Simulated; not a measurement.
# AlAs (F-43m): thermal expansion from first principles, part 2 of 4

Aim: the lattice, expansion, heat capacity and bulk modulus of AlAs as it warms.

Measurements to reproduce:
- heat capacity C_P per formula unit 45.8 J/mol/K and bulk modulus 77 GPa near room temperature (given in “High-Throughput Prediction of Finite-Temperature Properties using the Quasi-Harmonic Approximation”, 2016, arXiv:1603.06924)

DFT LDA, scalar-relativistic, plane waves, PAW.

So far. Step 2 (A first coarse run): The start is under -1.2 GPa at this level and looks like an insulator or semiconductor on this mesh. Step 4 (Relaxing to small residual forces and stress): The residual pressure is -6.2e-5 GPa, small enough for phonons. The relaxed cell has a = 5.629 Å (conventional setting).

### 5. Phonons on strained cells, cutoff 487.2 eV, k-mesh 8×8×8

Thermal expansion follows from how the free energy of the vibrations (and of the electrons in a metal) changes with strain, so the program makes strained cells, their phonons and a fit in one run.

File input.yaml:

```yaml
crystal:
  lattice:
    - [0.0, 2.8145445165, 2.8145445165]
    - [2.8145445165, 0.0, 2.8145445165]
    - [2.8145445165, 2.8145445165, 0.0]
  atoms:
    - { symbol: Al, position: [0.0, 0.0, 0.0] }
    - { symbol: As, position: [0.25, 0.25, 0.25] }
kpoints:
  mp_grid: { grid: [8, 8, 8] }
hamiltonian:
  xc: lda
scf:
  occupations: { method: fixed }
  lower_state_search: "off"
output:
  eigenvalues: true
phonons:
  method: dfpt
  qmesh: [2, 2, 2]
  temperatures: { t_max: 800.0, t_step: 50 }
  thermal_expansion: {}
```

Run with:

```console
> dft run input.yaml --threads 4 --pin off --max-ram 16384MiB --backend cpu --events-out ev --progress --plain --runs-dir out
```

Numbers of over 12 decimals in the logs are rounded to 6 here.

Log:

```text
Warning: phonons: the dynamical matrix that this run interpolates holds no multipole term above the dipole-dipole one, and a site of this crystal is no centre of inversion, so its interpolated transverse optical and acoustic branches and sound speeds can stay off near Gamma, and the density of states and the thermodynamics with them. What a run solves at a wave vector of phonons.qpoints, Gamma apart, where the deck admits one, is free of this, and under fd what a larger phonons.supercell samples
[...]
Crystal: 2 atoms, lattice volume = 44.592 Å³
Basis set: ecut = 487.2 eV, 1067 PW (Γ), exchange–correlation on 60×60×60 points (8 copies of the dense FFT grid, shifted against one another)
Bands: 13, of which v1, the nominal top of the filled ones, is band 9 counted from 1 (8 counted from 0)
Symmetry: 24 space group operations
[...]
k-points: 29 of 512 (time reversal used)
[...]
SCF iter   1: F=—  HF=-5287.492093 eV  |F-HF|=—  |Δ(HF+E_count)|=         —  Δρ=3.98e-3  dr2=3.76e-3  ethr=1.77e-3  ⟨swp⟩=4.9  Hψ=1963  notcnv=0  defer=50
[...]
SCF iter   8: F=-5287.490877 eV  HF=-5287.490877 eV  |F-HF|=1.36e-11  |Δ(HF+E_count)|=  7.28e-12  Δρ=2.26e-7  dr2=1.05e-11  ethr=1.00e-12  ⟨swp⟩=7.1  Hψ=2040  notcnv=0
SCF 1 converged in 8 iterations: F = -5287.490877 eV  dr2 = 1.05e-11
[...]
relax step   1: F+E_penalty+E_count = -5287.49087694 eV  Δ(F+E_penalty+E_count) = +0.000e0 eV  max|allowed force component| = 1.174e-16 eV/Å  Δτ_max = 0.0000 Å  (8 SCF iters, accepted)
SCF converged after 8 iterations
Free energy (F): -5287.490877 eV
[...]
Internal energy: -5287.490877 eV  (E = F + TS)
E sigma→0 (E₀):  -5287.490877 eV
Fermi energy:    6.306048 eV
[...]
--- Stress (GPa, compression-positive) ---
       -0.000727      -0.000000      -0.000000
        0.000000      -0.000727       0.000000
       -0.000000       0.000000      -0.000727
  P = ⅓ Tr σ = -0.0007 GPa (-0.007 kbar)
--- Band table (eV; the first three rows and the last of 29) ---
  k-point 0: bands = [... 5 lower, -5.6979, 6.3060, 6.3060, 6.3060, 8.2876, 10.6023, 10.6023, 10.6023]
  k-point 1: bands = [... 5 lower, -5.5427, 4.8470, 6.1434, 6.1434, 9.0569, 10.8864, 10.8864, 10.9903]
  k-point 2: bands = [... 5 lower, -5.1119, 2.8632, 5.8230, 5.8230, 8.8722, 11.2227, 11.2227, 12.7300]
  k-point 28: bands = [... 5 lower, -3.6657, 1.1726, 3.0529, 3.4214, 10.5670, 11.9652, 11.9915, 12.3130]
── thermal expansion: 3 new cells, 3 in all ──
thermal expansion: relaxation of cell 2
thermal expansion: relaxation of cell 3
── thermal expansion: 2 new cells, 5 in all ──
thermal expansion: relaxation of cell 4
thermal expansion: phonons of cell 4
thermal expansion: relaxation of cell 5
thermal expansion: phonons of cell 5
── thermal expansion: 5 new cells, 10 in all ──
thermal expansion: relaxation of cell 6
thermal expansion: relaxation of cell 7
thermal expansion: relaxation of cell 8
thermal expansion: relaxation of cell 9
thermal expansion: relaxation of cell 10
thermal expansion: phonons of cell 6
thermal expansion: phonons of cell 7
WARN: thermal expansion: narrow_supercell: the supercell is narrow for a crystal that has a band gap and may be polar, so the expansion can be far off: type phonons.supercell or phonons.qmesh [3, 3, 3] or more in a new run
--- Relaxed structure (1 steps of the walk, 1 accepted, 0 SCFs on fresh bases) ---
  F+E_penalty+E_count = -5287.49087694 eV   max|allowed force component| = 1.174e-16 eV/Å
  atoms:
    - { symbol: Al, position: [0.0, 0.0, 0.0] }
    - { symbol: As, position: [0.25, 0.25, 0.25] }
--- Thermal expansion: 10 cells in 3 rounds, 0 GPa ---
  no lower state was looked for at cell 4: scf.lower_state_search: off
  without vibrations: a 3.98036, b 3.98036, c 3.98036 Å, V 44.5913 Å³, B 75.57 GPa
  at 0 K: a 3.98585, b 3.98585, c 3.98585 Å, V 44.7764 Å³, B 74.50 GPa
  zero-point expansion: a +0.138, b +0.138, c +0.138, V +0.415 %
      T/K        a/Å        b/Å        c/Å       V/Å³ | expansion of a, b, c, V (1e-6/K)   | that of V in the mean from 25 °C | C_P, C_V (J/mol K of the cell) | B_T, B_S (GPa)
     0.00    3.98585    3.98585    3.98585    44.7764 |    0.00    0.00    0.00    0.00 |    1.82 |     0.000     0.000 |    74.50    74.50
   100.00    3.98543    3.98543    3.98543    44.7622 |   -0.86   -0.86   -0.86   -2.58 |    4.33 |    23.294    23.293 |    74.18    74.19
   200.00    3.98565    3.98565    3.98565    44.7696 |    1.70    1.70    1.70    5.11 |    7.06 |    38.191    38.181 |    73.40    73.42
   298.15    3.98657    3.98657    3.98657    44.8007 |    2.85    2.85    2.85    8.56 |       - |    43.877    43.835 |    72.51    72.58
   350.00    3.98720    3.98720    3.98720    44.8218 |    3.19    3.19    3.19    9.57 |    9.10 |    45.411    45.349 |    72.02    72.12
   450.00    3.98856    3.98856    3.98856    44.8678 |    3.61    3.61    3.61   10.83 |    9.86 |    47.148    47.047 |    71.08    71.23
   550.00    3.99006    3.99006    3.99006    44.9183 |    3.88    3.88    3.88   11.64 |   10.43 |    48.095    47.954 |    70.13    70.33
   650.00    3.99165    3.99165    3.99165    44.9720 |    4.08    4.08    4.08   12.24 |   10.87 |    48.673    48.491 |    69.18    69.44
   750.00    3.99331    3.99331    3.99331    45.0282 |    4.25    4.25    4.25   12.74 |   11.24 |    49.059    48.834 |    68.25    68.56
   800.00    3.99417    3.99417    3.99417    45.0572 |    4.32    4.32    4.32   12.96 |   11.41 |    49.207    48.960 |    67.78    68.12
  the static fit leaves 0.000 meV an atom of the energies and, of the stresses, 0.000 GPa of each cell's largest along a strain (root mean squares over the cells), whose Pulay part it has at -0.007 GPa
  vibrations' free energy: its fit passes through its cells
  the electrons' free energy at temperature is not in it: every band gap is over 0.83 eV
  free energies summed between the sampled wave vectors
  estimated error of the fitted expansion in any direction: up to 0.017e-6/K, at 600 K, with few degrees of freedom (an estimate, not a bound: it was exceeded on models of known expansion)
  by sums over the sampled wave vectors an expansion of the volume parts by up to 4.32e-6/K
  by a static energy of one degree less an expansion of the volume parts by up to 0.00e-6/K
  band gaps on the cells' k-points are 1.272 to 1.375 eV
  narrow_supercell: the supercell is narrow for a crystal that has a band gap and may be polar, so the expansion can be far off: type phonons.supercell or phonons.qmesh [3, 3, 3] or more in a new run
```

Wall time 96 s (4 threads of Arm Neoverse V1, shared host); peak memory 0.73 GiB.

This step gave:

- pressure: -7.27e-4 GPa
- volume expansion coefficient at 298 K: 8.559 1e-6/K
- C_P at 298 K: 21.94 J/mol-atom/K
- entropy at 298 K: 27.86 J/mol-atom/K
- isothermal bulk modulus at 298 K: 72.51 GPa
- Grüneisen parameter at 298 K: 0.3820
- volume at 298 K: 22.4 Å³/atom
- principal linear expansion coefficients at 298 K: 2.853, 2.853, 2.853 1e-6/K

Strained cells of the study; zero-point energy where phonons were solved; the pressures are stresses at a fixed cutoff and can carry an offset from the finite basis. Expansion cells, by row:

| cell | \|a\| (Å) | \|b\| (Å) | \|c\| (Å) | V (Å³/atom) | E - E_lowest (meV/atom) | pressure, compression positive (GPa) | gap (eV) | zero-point energy (meV/atom) |
| --- | --- | --- | --- | --- | --- | --- | --- | --- |
| 1 | 3.98 | 3.98 | 3.98 | 22.3 | 0 | -0.008 | 1.323 | - |
| 2 | 4.012 | 4.012 | 4.012 | 22.84 | 2.954 | -1.724 | 1.362 | - |
| 3 | 3.949 | 3.949 | 3.949 | 21.77 | 3.057 | 1.892 | 1.282 | - |
| 4 | 3.981 | 3.981 | 3.981 | 22.3 | 0 | -0.023 | 1.324 | 44.22 |
| 5 | 4.001 | 4.001 | 4.001 | 22.64 | 1.197 | -1.117 | 1.348 | 43.57 |
| 6 | 3.99 | 3.99 | 3.99 | 22.46 | 0.27 | -0.543 | 1.335 | 43.91 |
| 7 | 4.009 | 4.009 | 4.009 | 22.77 | 2.317 | -1.536 | 1.358 | 43.31 |
| 8 | 3.941 | 3.941 | 3.941 | 21.64 | 4.747 | 2.384 | 1.272 | - |
| 9 | 3.961 | 3.961 | 3.961 | 21.97 | 1.157 | 1.143 | 1.298 | - |
| 10 | 4.023 | 4.023 | 4.023 | 23.01 | 5.137 | -2.241 | 1.375 | - |

Quasi-harmonic; a, b, c are the run's own cell vectors. Expansion, by row:

```csv
T (K),a (Å),b (Å),c (Å),alpha (deg),beta (deg),gamma (deg),cell volume (Å³/cell),alpha_a (1e-6/K),alpha_b (1e-6/K),alpha_c (1e-6/K),alpha_V (1e-6/K),C_P (J/mol-atom/K),C_V (J/mol-atom/K),S (J/mol-atom/K),B_T (GPa),B_S (GPa),Grueneisen,extrapolation,fit error (1e-6/K)
0,3.986,3.986,3.986,60,60,60,44.78,0,0,0,0,0,0,0,74.5,74.5,-,0,0
50,3.986,3.986,3.986,60,60,60,44.77,-1.59,-1.59,-1.59,-4.77,5.644,5.643,3.059,74.42,74.44,-0.849,0,0
100,3.985,3.985,3.985,60,60,60,44.76,-0.86,-0.86,-0.86,-2.58,11.65,11.65,8.887,74.18,74.19,-0.222,0,0
150,3.985,3.985,3.985,60,60,60,44.76,0.62,0.62,0.62,1.87,16.21,16.2,14.53,73.82,73.83,0.115,0,0
200,3.986,3.986,3.986,60,60,60,44.77,1.7,1.7,1.7,5.11,19.1,19.09,19.62,73.4,73.42,0.265,0,0
250,3.986,3.986,3.986,60,60,60,44.78,2.4,2.4,2.4,7.21,20.86,20.85,24.09,72.95,73,0.34,0,0.01
298.1,3.987,3.987,3.987,60,60,60,44.8,2.85,2.85,2.85,8.56,21.94,21.92,27.86,72.51,72.58,0.382,0,0.01
300,3.987,3.987,3.987,60,60,60,44.8,2.87,2.87,2.87,8.6,21.97,21.95,28,72.49,72.56,0.383,0,0.01
350,3.987,3.987,3.987,60,60,60,44.82,3.19,3.19,3.19,9.57,22.71,22.67,31.45,72.02,72.12,0.41,0,0.01
400,3.988,3.988,3.988,60,60,60,44.84,3.43,3.43,3.43,10.28,23.21,23.17,34.51,71.55,71.68,0.429,0,0.01
450,3.989,3.989,3.989,60,60,60,44.87,3.61,3.61,3.61,10.83,23.57,23.52,37.27,71.08,71.23,0.442,0,0.01
500,3.989,3.989,3.989,60,60,60,44.89,3.76,3.76,3.76,11.27,23.84,23.78,39.77,70.6,70.78,0.452,0,0.02
550,3.99,3.99,3.99,60,60,60,44.92,3.88,3.88,3.88,11.64,24.05,23.98,42.05,70.13,70.33,0.46,0,0.02
600,3.991,3.991,3.991,60,60,60,44.94,3.99,3.99,3.99,11.96,24.21,24.13,44.15,69.66,69.89,0.467,0,0.02
650,3.992,3.992,3.992,60,60,60,44.97,4.08,4.08,4.08,12.24,24.34,24.25,46.09,69.18,69.44,0.473,0,0.02
700,3.992,3.992,3.992,60,60,60,45,4.17,4.17,4.17,12.5,24.44,24.34,47.9,68.71,69,0.478,0,0.02
750,3.993,3.993,3.993,60,60,60,45.03,4.25,4.25,4.25,12.74,24.53,24.42,49.59,68.25,68.56,0.483,0,0.02
800,3.994,3.994,3.994,60,60,60,45.06,4.32,4.32,4.32,12.96,24.6,24.48,51.17,67.78,68.12,0.487,0,0.01
```

The expansion coefficient by temperature; values in 1e-6/K:

```
temperature (K)  volume  principal 1
              0       0            0
             50   -4.77        -1.59
            100   -2.58        -0.86
            150    1.87         0.62
            200    5.11          1.7
            250    7.21          2.4
            298    8.56         2.85
            300     8.6         2.87
            350    9.57         3.19
            400    10.3         3.43
            450    10.8         3.61
            500    11.3         3.76
            550    11.6         3.88
            600    12.0         3.99
            650    12.2         4.08
            700    12.5         4.17
            750    12.7         4.25
            800    13.0         4.32
```

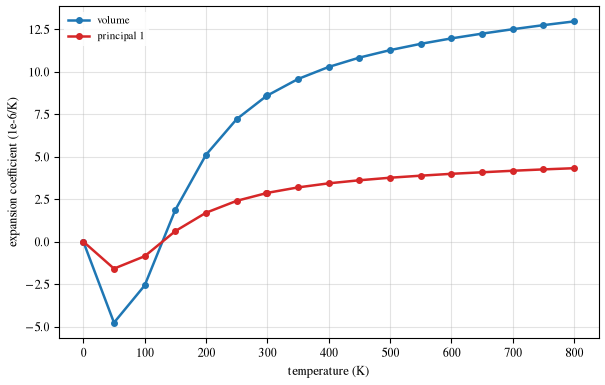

Expansion coefficient against temperature.

At 298 K the volume expansion is 8.56 × 10⁻⁶/K and B_T is 72.5 GPa. The log warns that this q-mesh is too narrow, so the figure can be far off. The program raised the cutoff to 487.2 eV by itself: with no cutoff typed, the study takes about 1.16 times the default for its relaxations and scales it with the volume for the phonons.

(Continued in part 3 of 4.)

[Logs are printed without paths, hosts, clocks, repeated set-up lines and the standing remarks that a program may print on its own settings, such as how far it seeks lower states.]

[Hosts, paths, dates, database ids (printed as entryN), source tags and the programs' standing remarks are cut or masked in the printed files.]

[A step with changed settings may run another functional than the one named; its input shows which.]
